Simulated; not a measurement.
# BGaH₄O: Born-Oppenheimer dynamics

What does BGaH₄O do in its first 10 fs with a Langevin thermostat, with the temperature set to 500 K?

The runs use an electronic-structure code, Gaussian basis; PBE/def2-SVP.

### 1 The relaxed structure

The geometry comes from an earlier relaxation with PBE0-D4 in a triple-zeta def2 set; it is a stationary point, not always the lowest conformer.

SMILES `O[BH][GaH2]`, 7 atoms, charge 0, spin multiplicity 1.

Atoms are counted from 1 here; the program's logs count them from 0.

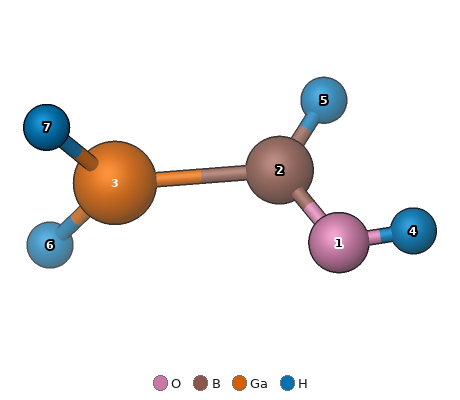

The structure; oxygen pink, boron brown, gallium orange, hydrogen blue; atoms are numbered from 1 in the order of the file.

### 2 The run

File in.yaml:

```yaml
crystal:
  periodic: [false, false, false]
  atoms:
    - {symbol: O, position_ang: [-1.530769, -0.581629, -0.508676]}
    - {symbol: B, position_ang: [-0.295197, -0.054064, -0.680610]}
    - {symbol: Ga, position_ang: [0.919435, 0.279928, 1.000197]}
    - {symbol: H, position_ang: [-2.019142, -0.701379, -1.329022]}
    - {symbol: H, position_ang: [0.063863, 0.206682, -1.805854]}
    - {symbol: H, position_ang: [0.925652, 1.650444, 1.783467]}
    - {symbol: H, position_ang: [1.936158, -0.799981, 1.540498]}
basis:
  gaussian: {orbitals: def2-SVP}
hamiltonian: {xc: {name: PBE}}
md: {timestep: 0.5 fs, n_steps: 20, ensemble: nvt_langevin, temperature: 500, initial_velocities: maxwell_boltzmann, friction: 0.01, seed: 64}
```

On the command line:

```console
$ dft run in.yaml --threads 2 --pin off --events-out ev --progress --plain --max-ram 4352MiB
```

Standard output, shortened:

```text
Functional definition: PBE
  name "PBE"
  cite "Perdew, Burke & Ernzerhof, Phys. Rev. Lett. 77, 3865 (1996) doi:10.1103/PhysRevLett.77.3865"
  parent pbe
[...]
884 factors; their error is unknown
[...]
mean field -55146.22468716 eV, -2026.5863777995 hartree, gradient 2.2e-5 eV, S^2 0.000000; 0 other end points of the search recorded, 0 dependent functions left out
[...]
reference -55146.22472588 eV, -2026.5863792225 hartree; 24, 24 occupied and 56, 56 virtual orbitals, 884 factors
md step     0: t =     0.00 fs  T =   428.6 K  F+E_penalty+E_count = -55146.22468716 eV  E_kin = 0.387780 eV  (26 SCF iters)
[...]
md step     5: t =     2.50 fs  T =   273.0 K  F+E_penalty+E_count = -55146.09268631 eV  E_kin = 0.247000 eV  (27 SCF iters)
[...]
md step    10: t =     5.00 fs  T =   246.5 K  F+E_penalty+E_count = -55146.09549602 eV  E_kin = 0.223066 eV  (27 SCF iters)
[...]
md step    15: t =     7.50 fs  T =   193.2 K  F+E_penalty+E_count = -55146.03964291 eV  E_kin = 0.174810 eV  (27 SCF iters)
[...]
md step    19: t =     9.50 fs  T =   178.7 K  F+E_penalty+E_count = -55146.03668188 eV  E_kin = 0.161657 eV  (26 SCF iters)
[...]
md step    20: t =    10.00 fs  T =   187.9 K  F+E_penalty+E_count = -55146.04167221 eV  E_kin = 0.169979 eV  (27 SCF iters)
Total energy: -55146.04171139 eV, -2026.5796535640 hartree
Atom 0 at    -1.580950    -0.559087    -0.478613 Å, force     1.312808     0.438436    -0.643846 eV/Å
Atom 1 at    -0.275239    -0.116753    -0.686409 Å, force    -0.608288     0.394204    -0.771176 eV/Å
Atom 2 at     0.921445     0.282668     0.992955 Å, force     0.525308    -0.207300    -0.423276 eV/Å
Atom 3 at    -2.015060    -0.604255    -1.350494 Å, force    -0.305731    -0.180868    -0.031773 eV/Å
Atom 4 at     0.169261     0.163781    -1.923140 Å, force    -0.675291    -0.513566     1.591846 eV/Å
Atom 5 at     1.142903     1.707912     1.656467 Å, force    -0.127051    -0.027216     0.102070 eV/Å
Atom 6 at     1.989482    -0.843448     1.406345 Å, force    -0.121755     0.096310     0.176155 eV/Å
Dipole moment:    -0.346138    -0.054874    -0.318869 e Å
```

Wall time 46 s (2 threads of Intel Xeon at 2.50GHz, shared host).

### 3 The trajectory

Step by step, with energies from the first frame:

| time (fs) | T (K) | potential (meV) | B2–H5 (Å) |
| --- | --- | --- | --- |
| 0.0 | 429 | 0.0 | 1.210 |
| 0.5 | 449 | 5.3 | 1.190 |
| 1.0 | 404 | 28.9 | 1.173 |
| 1.5 | 350 | 64.4 | 1.161 |
| 2.0 | 311 | 102.3 | 1.153 |
| 2.5 | 273 | 132.0 | 1.150 |
| 3.0 | 223 | 150.0 | 1.153 |
| 3.5 | 215 | 156.6 | 1.160 |
| 4.0 | 205 | 151.9 | 1.172 |
| 4.5 | 228 | 139.8 | 1.188 |
| 5.0 | 247 | 129.2 | 1.206 |
| 5.5 | 278 | 126.6 | 1.227 |
| 6.0 | 252 | 134.7 | 1.248 |
| 6.5 | 260 | 150.2 | 1.269 |
| 7.0 | 245 | 168.8 | 1.290 |
| 7.5 | 193 | 185.0 | 1.307 |
| 8.0 | 193 | 193.1 | 1.321 |
| 8.5 | 192 | 194.2 | 1.332 |
| 9.0 | 175 | 192.8 | 1.339 |
| 9.5 | 179 | 188.0 | 1.343 |
| 10.0 | 188 | 183.0 | 1.344 |

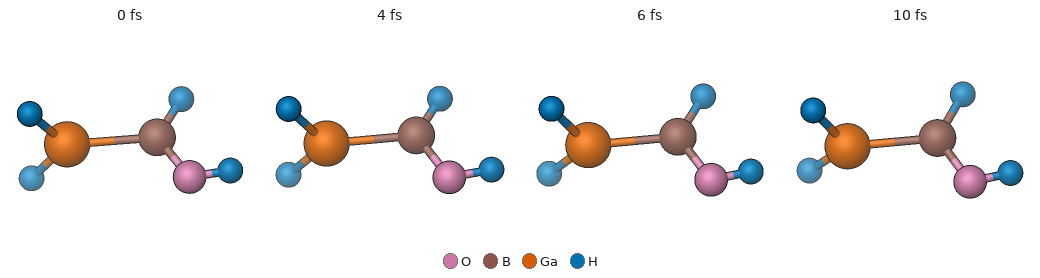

Four frames; sticks are those of the first frame.

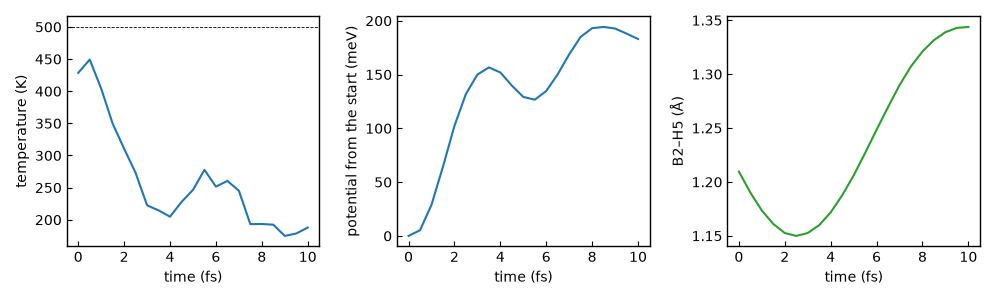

Temperature (the set value dashed), potential energy and the bond that swings most.

Positions (Å) and forces (eV/Å) at 10.0 fs:

```xyz
7

O    -1.581   -0.559   -0.479    1.313    0.438   -0.644
B    -0.275   -0.117   -0.686   -0.608    0.394   -0.771
Ga    0.921    0.283    0.993    0.525   -0.207   -0.423
H    -2.015   -0.604   -1.350   -0.306   -0.181   -0.032
H     0.169    0.164   -1.923   -0.675   -0.514    1.592
H     1.143    1.708    1.656   -0.127   -0.027    0.102
H     1.989   -0.843    1.406   -0.122    0.096    0.176
```

### 4 Outcome

| quantity | value |
| --- | --- |
| length | 20 steps of 0.5 fs |
| temperature, first and last frame | 429, 188 K |
| temperature, second half | mean 218 K, from 175 to 278 K |
| swing of the potential | 194 meV |
| range of B2–H5 | 1.150 to 1.344 Å |

In words: From 429 K at the start the temperature swings between 175 and 449 K: with 7 atoms it has no steady value yet; starting near a minimum, about half of the kinetic energy flows into the potential. The first value differs from the one set because the log counts other degrees of freedom than the draw of velocities did. B2–H5 swings most, by 0.19 Å; no bond breaks. A run of 10 fs gives no averages.
